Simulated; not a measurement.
# Valence band of GeS at several photon energies

GeS (space group Pnma, No. 62), a = 10.481 Å, b = 3.646 Å and c = 4.299 Å. Calculated with the PBEsol functional (a plane-wave cutoff of 420 eV and 4 × 8 × 6 k-points); the density of states was taken on 4 × 12 × 10 k-points. Each shell's density of states is weighted with its atomic cross section and its angular factor (linearly polarised light, analyser at 0°) and broadened (Gaussian of 0.45 eV, Lorentzian of 0.05 eV growing by 0.03 eV per eV of depth).

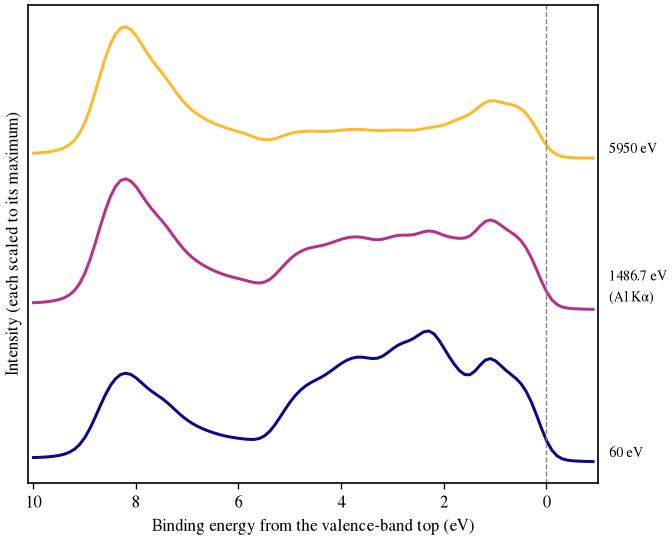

Shares of the plotted intensity:

| photon energy | S 3p (%) | Ge 4s (%) | Ge 4p (%) | S 3s (%) |
| --- | --- | --- | --- | --- |
| 60 eV | 73 | 16 | 2 | 9 |
| 1486.7 eV (Al Kα) | 27 | 41 | 18 | 11 |
| 5950 eV | 6 | 71 | 11 | 12 |

The strongest peak in the plot lies at 2.3 eV for 60 eV photons and at 8.2 eV for 1486.7 eV photons. Ge 4s gives 16 % of the plotted intensity at 60 eV and 71 % at 5950 eV. Other strong lines lie outside the plot: S 3s at 12.7 eV and Ge 3d at 24.4 eV. Measured levels of such inner shells lie deeper.

Measured spectra hold satellites and a background too, and their peaks are shifted by self-energy effects.

Measured cost: 9.6 s on 4 threads of Intel Xeon 6975P-C (Granite Rapids), shared host (SCF and DOS, PBEsol, GeS, 8 atoms, k-mesh 4×8×6, cutoff 420 eV, dense mesh 4×12×10).
